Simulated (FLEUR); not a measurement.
# GdAg: parallel and opposed starts, part 2 of 3

Aim: find out whether GdAg carries moments, and which collinear order costs least.

FLEUR MaX-R8.1; PBE with U = 6.7 eV, J = 0.7 eV on Gd f; all-electron FLAPW, Dirac cores, scalar-relativistic bands.

So far, largest spin moment in the muffin-tin sphere (μB): step 2 (start 1: ferro +) 7.12.

**3. Start 2: antiferro q=(0,1/2,1/2) +-**

Reversing part of the moments tests the sign of the couplings between them.

This order needs a doubled cell of 4 atoms. The mesh is halved along the doubled vector, so that both cells sample the same points. The k list default-1 (kpts.xml, not shown) is a Γ-centred 6×3×6 mesh.

inp.xml reads:

```
<?xml version="1.0" encoding="UTF-8" standalone="no"?>
<fleurInput fleurInputVersion="0.39">
   <comment>
      GdAg
   </comment>
   <calculationSetup>
      <cutoffs Kmax="3.6" Gmax="10.8" GmaxXC="10.8" numbands="0"/>
      <scfLoop itmax="130" minDistance="0.0001" maxIterBroyd="15" imix="Anderson" alpha="0.05" precondParam="0.0" spinf="2.0" sdNocoIR="T"/>
      <coreElectrons ctail="T" frcor="F" kcrel="0" coretail_lmax="0"/>
      <xcFunctional name="pbe" relativisticCorrections="F"/>
      <magnetism jspins="2"/>
      <soc l_soc="F" theta="0.0" phi="0.0" spav="F"/>
      <expertModes spex="0" secvar="F"/>
      <geometryOptimization l_f="F" forcealpha="1.0" forcemix="BFGS" epsdisp="0.00001" epsforce="0.00001"/>
      <ldaU l_linMix="F" mixParam="0.05" spinf="1.0"/>
   </calculationSetup>
   <cell>
      <bzIntegration valenceElectrons="70.0" mode="hist" fermiSmearingEnergy="0.00110248">
         <kPointListSelection listName="default-1"/>
         <xi:include xmlns:xi="http://www.w3.org/2001/XInclude" href="kpts.xml"> </xi:include>
      </bzIntegration>
      <xi:include xmlns:xi="http://www.w3.org/2001/XInclude" href="sym.xml"> </xi:include>
      <bulkLattice scale="1.0">
         <bravaisMatrix>
            <row-1>    6.9031695331637994     0.0000000000000000     0.0000000000000000</row-1>
            <row-2>    0.0000000000000000    13.8063390663275989     0.0000000000000000</row-2>
            <row-3>    0.0000000000000000     6.9031695331637994     6.9031695331637994</row-3>
         </bravaisMatrix>
      </bulkLattice>
   </cell>
   <atomSpecies>
      <species name="Gadolinium7.001" element="Gd" atomicNumber="64">
         <mtSphere radius="2.8" gridPoints="925" logIncrement="0.014"/>
         <atomicCutoffs lmax="10" lnonsphr="8"/>
         <electronConfig flipSpins="F">
            <coreConfig>(1s1/2) (2s1/2) (2p1/2) (2p3/2) (3s1/2) (3p1/2) (3p3/2) (4s1/2) (3d3/2) (3d5/2) (4p1/2) (4p3/2) (4d3/2) (4d5/2)</coreConfig>
            <valenceConfig>(5s1/2) (5p1/2) (5p3/2) (6s1/2) (4f5/2) (4f7/2) (5d3/2) (5d5/2)</valenceConfig>
            <stateOccupation state="(4f5/2)" spinUp="2.5005" spinDown="0.4995"/>
            <stateOccupation state="(4f7/2)" spinUp="4.0" spinDown="0.0"/>
            <stateOccupation state="(5d3/2)" spinUp="0.4" spinDown="0.0"/>
            <stateOccupation state="(5d5/2)" spinUp="0.6" spinDown="0.0"/>
         </electronConfig>
         <energyParameters s="6" p="6" d="5" f="4"/>
         <ldaU l="3" U="6.7" J="0.7" l_amf="F"/>
         <lo type="SCLO" l="0" n="5" eDeriv="0"/>
         <lo type="SCLO" l="1" n="5" eDeriv="0"/>
      </species>
      <species name="Gadolinium-7.001" element="Gd" atomicNumber="64">
         <mtSphere radius="2.8" gridPoints="925" logIncrement="0.014"/>
         <atomicCutoffs lmax="10" lnonsphr="8"/>
         <electronConfig flipSpins="F">
            <coreConfig>(1s1/2) (2s1/2) (2p1/2) (2p3/2) (3s1/2) (3p1/2) (3p3/2) (4s1/2) (3d3/2) (3d5/2) (4p1/2) (4p3/2) (4d3/2) (4d5/2)</coreConfig>
            <valenceConfig>(5s1/2) (5p1/2) (5p3/2) (6s1/2) (4f5/2) (4f7/2) (5d3/2) (5d5/2)</valenceConfig>
            <stateOccupation state="(4f5/2)" spinUp="0.4995" spinDown="2.5005"/>
            <stateOccupation state="(4f7/2)" spinUp="0.0" spinDown="4.0"/>
            <stateOccupation state="(5d3/2)" spinUp="0.0" spinDown="0.4"/>
            <stateOccupation state="(5d5/2)" spinUp="0.0" spinDown="0.6"/>
         </electronConfig>
         <energyParameters s="6" p="6" d="5" f="4"/>
         <ldaU l="3" U="6.7" J="0.7" l_amf="F"/>
         <lo type="SCLO" l="0" n="5" eDeriv="0"/>
         <lo type="SCLO" l="1" n="5" eDeriv="0"/>
      </species>
      <species name="Silver (Ag)" element="Ag" atomicNumber="47">
         <mtSphere radius="2.8" gridPoints="925" logIncrement="0.014"/>
         <atomicCutoffs lmax="10" lnonsphr="8"/>
         <electronConfig flipSpins="F">
            <coreConfig>(1s1/2) (2s1/2) (2p1/2) (2p3/2) (3s1/2) (3p1/2) (3p3/2) (4s1/2) (3d3/2) (3d5/2)</coreConfig>
            <valenceConfig>(4p1/2) (4p3/2) (5s1/2) (4d3/2) (4d5/2)</valenceConfig>
            <stateOccupation state="(5s1/2)" spinUp="0.500000" spinDown="0.500000"/>
         </electronConfig>
         <energyParameters s="5" p="5" d="4" f="4"/>
         <lo type="SCLO" l="1" n="4" eDeriv="0"/>
      </species>
   </atomSpecies>
   <atomGroups>
      <atomGroup species="Gadolinium7.001">
         <relPos label="                   1">1.000/2.000 .0000000000 1.000/2.000</relPos>
         <force calculate="T" relaxXYZ="TTT"/>
      </atomGroup>
      <atomGroup species="Gadolinium-7.001">
         <relPos label="                   2">1.000/2.000 1.000/2.000 1.000/2.000</relPos>
         <force calculate="T" relaxXYZ="TTT"/>
      </atomGroup>
      <atomGroup species="Silver (Ag)">
         <relPos label="                   3">.0000000000 .0000000000 .0000000000</relPos>
         <relPos label="                   4">.0000000000 1.000/2.000 .0000000000</relPos>
         <force calculate="T" relaxXYZ="TTT"/>
      </atomGroup>
   </atomGroups>
   <output dos="F" band="F" slice="F">
      <bandDOS minEnergy="-.5*Htr" maxEnergy="0.5*Htr" sigma="0.015" storeEVData="T"/>
      <plotting iplot="0" polar="F">
         <plot TwoD="T" vec1="  1.0  0.0  0.0" vec2="  0.0  1.0  0.0" vec3="  0.0  0.0  1.0" zero="  0.0  0.0  0.0" file="plot"/>
      </plotting>
      <moessbauerParams electricFieldGradient="F" isomerShift="F" coreHyperfine="F" valenceHyperfine="F"/>
   </output>
</fleurInput>
```

crystal.txt reads:

```
GdAg
&input film=F cartesian=F /
3.65300000000  0.00000000000  0.00000000000
0.00000000000  7.30600000000  0.00000000000
0.00000000000  3.65300000000  3.65300000000
1.8897261246
1.0 1.0 1.0

4
64 0.50000000000  0.00000000000  0.50000000000 : 7.001
64 0.50000000000  0.50000000000  0.50000000000 : -7.001
47 0.00000000000  0.00000000000  0.00000000000
47 0.00000000000  0.50000000000  0.00000000000

&kpt div1=6 div2=3 div3=6 gamma=T /
```

Run with:

```bash
OMP_NUM_THREADS=1 inpgen -f crystal.txt > inpgen.log  # inp.xml is then edited as shown
OMP_NUM_THREADS=1 mpirun -n 4 fleur_MPI > fleur.log
```

What it wrote:

```text
[banner, memory and clock lines left out]
Welcome to FLEUR        (www.flapw.de)
      MaX-Release 8.1          (www.max-centre.eu)

 ========== k-point set info ==========
 Selected k-point list: default-1
 k-point list type: mesh
 6 x 3 x 6
 Number of k points: 32

 ------------Calculation Setup---------------------------
 Number of PE/node        :            4
 Number of OMP-threads    :            1
 k-points in parallel     :            4
 pe's per k-point         :            1
 No of k-point loops      :            8
 Eigenvalue solver        :       lapack
 Number of basis functions:          560
 Approximate size of matrices (H+S) per k-point:         0.005 GB
 Iteration:     1   Distance:      22.82826826 me/bohr^3
 Iteration:     2   Distance:      21.76689305 me/bohr^3
 Iteration:     3   Distance:      14.21318550 me/bohr^3
 Iteration:     4   Distance:       8.98322187 me/bohr^3
 Iteration:     5   Distance:       1.54523081 me/bohr^3
 Iteration:     6   Distance:       0.58494816 me/bohr^3
 Iteration:     7   Distance:       0.74278199 me/bohr^3
 Iteration:     8   Distance:       0.10039572 me/bohr^3
 Iteration:     9   Distance:       0.10205023 me/bohr^3
 Iteration:    10   Distance:       0.05715616 me/bohr^3
 Iteration:    11   Distance:       0.01425846 me/bohr^3
 Iteration:    12   Distance:       0.00626800 me/bohr^3
 Iteration:    13   Distance:       0.00126861 me/bohr^3
 Iteration:    14   Distance:       0.00119118 me/bohr^3
 Iteration:    15   Distance:       0.00071129 me/bohr^3
 Iteration:    16   Distance:       0.00057721 me/bohr^3
 Iteration:    17   Distance:       0.00021494 me/bohr^3
 Iteration:    18   Distance:       0.00006484 me/bohr^3

 ********************************************************************
 Run finished successfully
 Stop message:
   all done
 ********************************************************************

--- out.xml (last complete iteration) ---
<iteration numberForCurrentRun="   18" overallNumber="   18">
         [... left out ...]
         <bandgap value="0.0029745471" units="eV"/>
         <sumValenceSingleParticleEnergies value="-27.8292026542" units="Htr"/>
         <FermiEnergy value="0.3052022097" units="Htr"/>
         <valenceDensity>
            <mtCharges spin="1">
               <mtCharge atomType="1" total="11.5909894" s="1.1142951" p="2.9911165" d="0.5104241" f="6.9725843"/>
               <mtCharge atomType="2" total="4.3611160" s="1.0956930" p="2.9572978" d="0.2835347" f="0.0220648"/>
               <mtCharge atomType="3" total="8.2515501" s="0.3691470" p="3.2195270" d="4.6562492" f="0.0046937"/>
            </mtCharges>
            <mtCharges spin="2">
               <mtCharge atomType="1" total="4.3611160" s="1.0956930" p="2.9572978" d="0.2835347" f="0.0220648"/>
               <mtCharge atomType="2" total="11.5909894" s="1.1142951" p="2.9911165" d="0.5104241" f="6.9725843"/>
               <mtCharge atomType="3" total="8.2515501" s="0.3691470" p="3.2195270" d="4.6562492" f="0.0046937"/>
            </mtCharges>
            <spinDependentCharge spin="1" total="35.0000000" interstitial="2.5447944" mtSpheres="32.4552056"/>
            <spinDependentCharge spin="2" total="35.0000000" interstitial="2.5447944" mtSpheres="32.4552056"/>
            <totalCharge value="70.0000000000"/>
         </valenceDensity>
         [... left out ...]
         <magneticMomentsInMTSpheres units="muBohr">
            <globalMagMoment atomType="1" vec="0.00000   0.00000   7.22987"/>
            <localMagMoment atomType="1" vec="0.00000   0.00000   7.22987"/>
            <globalMagMoment atomType="2" vec="0.00000   0.00000  -7.22987"/>
            <localMagMoment atomType="2" vec="0.00000   0.00000  -7.22987"/>
            <globalMagMoment atomType="3" vec="0.00000   0.00000   0.00000"/>
            <localMagMoment atomType="3" vec="0.00000   0.00000   0.00000"/>
         </magneticMomentsInMTSpheres>
         [... left out ...]
         <totalEnergy value="   -33195.7655522592" units="Htr">
            <sumOfEigenvalues value="   -20254.5851832950">
               <coreElectrons value="-20226.7559806408"/>
               <valenceElectrons value="-27.8292026542"/>
            </sumOfEigenvalues>
            <densityCoulombPotentialIntegral value="-54941.0158767538"/>
            <densityEffectivePotentialIntegral value="-55985.6411867734"/>
            <chargeDenXCDenIntegral value="-799.7743143902"/>
            <FockExchangeEnergyValence value="0.0000000000"/>
            <FockExchangeEnergyCore value="0.0000000000"/>
         [... left out ...]
            <dftUCorrection value="-1.5314216972"/>
            <tkbTimesEntropy value="0.0003032390"/>
            <freeEnergy value="-33195.7658554982"/>
            <extrapolationTo0K value="-33195.7657038787"/>
         </totalEnergy>
         [... left out ...]
         <ldaUDensityMatrixConvergence>
            <distance spin="1" distance="0.000001"/>
            <distance spin="2" distance="0.000001"/>
         </ldaUDensityMatrixConvergence>
         <densityConvergence units="me/bohr^3">
            <chargeDensity spin="1" distance="0.0000452517"/>
            <chargeDensity spin="2" distance="0.0000452515"/>
            <overallChargeDensity distance="0.0000631399"/>
            <spinDensity distance="0.0000648397"/>
         </densityConvergence>
      </iteration>
```

The job ended after 66 s (4 MPI ranks of Arm Neoverse V1, shared host; peak memory 0.41 GiB).

Spin moment in the muffin-tin sphere by atom:

| atom | spin moment in the muffin-tin sphere (μB) |
| --- | --- |
| Gd1 | 7.23 |
| Gd2 | -7.23 |
| Ag3 | 0.00 |
| Ag4 | 0.00 |

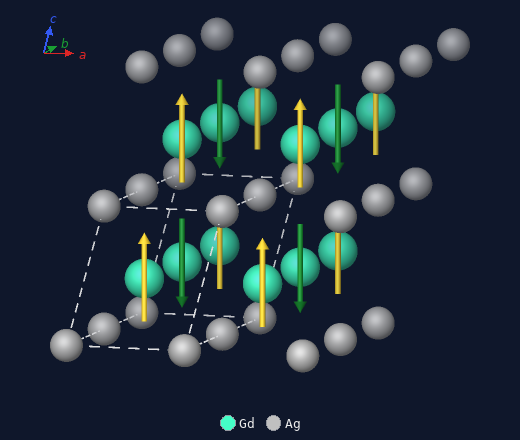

Spin moment in the muffin-tin sphere as arrows, the longest 7.23 μB. Up and down stand for the sign. Arrows give size and sign along the axis of quantisation, drawn up and down the page. The two directions have two colours. 2×1×2 cells are drawn. Some periodic images of atoms are drawn too.

Read from the output:

- free energy: -903302.8064 eV
- program's band gap on this mesh (in a metal only a level spacing): 0.002975 eV
- magnetization: 0 μB
- final state: antiferromagnetic

It lies 32.9 meV a seeded atom under the first start, and its largest moment is 7.23 μB against 7.12 μB.

**4. Run 3 (antiferro q=(0,0,1/2) +-)**

Reversing part of the moments tests the sign of the couplings between them.

The cell is doubled to 4 atoms to hold this order. The mesh is halved along the doubled vector, so that both cells sample the same points. The k list default-1 (kpts.xml, not shown) is a Γ-centred 6×6×3 mesh.

inp.xml: that of step 3 with these lines changed.

```diff
@@ -25,4 +25,4 @@
             <row-1>    6.9031695331637994     0.0000000000000000     0.0000000000000000</row-1>
-            <row-2>    0.0000000000000000    13.8063390663275989     0.0000000000000000</row-2>
-            <row-3>    0.0000000000000000     6.9031695331637994     6.9031695331637994</row-3>
+            <row-2>    0.0000000000000000     6.9031695331637994     0.0000000000000000</row-2>
+            <row-3>    0.0000000000000000     0.0000000000000000    13.8063390663275989</row-3>
          </bravaisMatrix>
@@ -77,3 +77,3 @@
       <atomGroup species="Gadolinium7.001">
-         <relPos label="                   1">1.000/2.000 .0000000000 1.000/2.000</relPos>
+         <relPos label="                   1">1.000/2.000 1.000/2.000 .0000000000</relPos>
          <force calculate="T" relaxXYZ="TTT"/>
@@ -85,4 +85,4 @@
       <atomGroup species="Silver (Ag)">
-         <relPos label="                   3">.0000000000 .0000000000 .0000000000</relPos>
-         <relPos label="                   4">.0000000000 1.000/2.000 .0000000000</relPos>
+         <relPos label="                   3">.0000000000 .0000000000 -1.000/4.000</relPos>
+         <relPos label="                   4">.0000000000 .0000000000 1.000/4.000</relPos>
          <force calculate="T" relaxXYZ="TTT"/>
```

crystal.txt reads:

```
GdAg
&input film=F cartesian=F /
3.65300000000  0.00000000000  0.00000000000
0.00000000000  3.65300000000  0.00000000000
0.00000000000  0.00000000000  7.30600000000
1.8897261246
1.0 1.0 1.0

4
64 0.50000000000  0.50000000000  0.25000000000 : 7.001
64 0.50000000000  0.50000000000  0.75000000000 : -7.001
47 0.00000000000  0.00000000000  0.00000000000
47 0.00000000000  0.00000000000  0.50000000000

&kpt div1=6 div2=6 div3=3 gamma=T /
```

What it wrote:

```text
[banner, memory and clock lines left out]
Welcome to FLEUR        (www.flapw.de)
      MaX-Release 8.1          (www.max-centre.eu)

 ========== k-point set info ==========
 Selected k-point list: default-1
 k-point list type: mesh
 6 x 6 x 3
 Number of k points: 20

 [... set-up left out ...]
 Iteration:     1   Distance:      22.80133612 me/bohr^3
 Iteration:     2   Distance:      21.74450960 me/bohr^3
 Iteration:     3   Distance:      14.20106913 me/bohr^3
 Iteration:     4   Distance:       9.05785108 me/bohr^3
 Iteration:     5   Distance:       1.54929972 me/bohr^3
[...]
[... left out ...]
            <freeEnergy value="-33195.7649608727"/>
            <extrapolationTo0K value="-33195.7648451518"/>
         </totalEnergy>
         [... left out ...]
         <ldaUDensityMatrixConvergence>
            <distance spin="1" distance="0.000001"/>
            <distance spin="2" distance="0.000001"/>
         </ldaUDensityMatrixConvergence>
         <densityConvergence units="me/bohr^3">
            <chargeDensity spin="1" distance="0.0000285645"/>
            <chargeDensity spin="2" distance="0.0000288083"/>
            <overallChargeDensity distance="0.0000445527"/>
            <spinDensity distance="0.0000361491"/>
         </densityConvergence>
      </iteration>
```

Run time: 43 s. Hardware: 4 MPI ranks; peak memory 0.33 GiB; 2.8 min of CPU time.

Spin moment in the muffin-tin sphere by atom:

| atom | spin moment in the muffin-tin sphere (μB) |
| --- | --- |
| Gd1 | 7.19 |
| Gd2 | -7.19 |
| Ag3 | 0.00 |
| Ag4 | 0.00 |

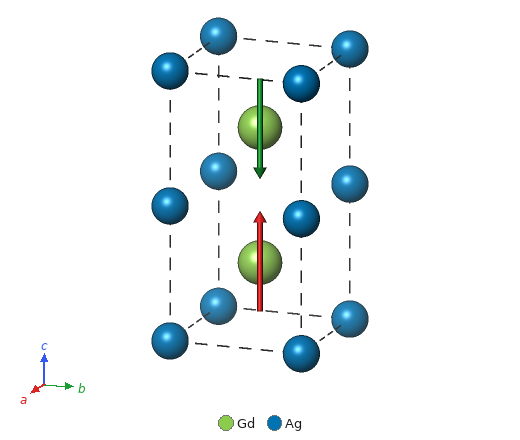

Spin moment in the muffin-tin sphere as arrows, the longest 7.19 μB. Up and down stand for the sign. Arrows give size and sign along the axis of quantisation, drawn up and down the page. The two directions have two colours. Some periodic images of atoms are drawn too.

Numbers from this step:

```
free energy   : -903302.7821 eV
magnetization : 0 μB
final state   : antiferromagnetic
```

It lies 20.7 meV a seeded atom under the first start, and its largest moment is 7.19 μB against 7.12 μB.

**5. Ranking**

Free energies are divided by the number of seeded atoms, so that cells of unlike size compare. Wavevectors q in the names are fractions of the primitive cell's reciprocal vectors.

Orders:

| start | final state | typed order kept | energy over the lowest (meV a seeded atom) | largest sphere moment (μB) | net moment (μB a primitive cell) | mesh matched | CPU time (s) |
| --- | --- | --- | --- | --- | --- | --- | --- |
| ferro + | ferromagnetic | yes | 32.88 | 7.123 | 7.203 | yes | 73.17 |
| antiferro q=(0,1/2,1/2) +- | antiferromagnetic | yes | 0 | 7.23 | 0 | yes | 264 |
| antiferro q=(0,0,1/2) +- | antiferromagnetic | yes | 12.17 | 7.193 | 0 | yes | 170.6 |

(Continued in part 3 of 3.)

[Logs and program files are shortened in this print: banners, set-up blocks, solver, clock and traceback lines can be left out without a mark of their own.]

[Logs are printed without paths, hosts, clocks, repeated set-up lines and the standing remarks that a program may print on its own settings, such as how far it seeks lower states.]

[Hosts, paths, dates, database ids (printed as entryN), source tags and the programs' standing remarks are cut or masked in the printed files.]

[Where a cell is said to come from a database of computed structures, the database is the Materials Project.]
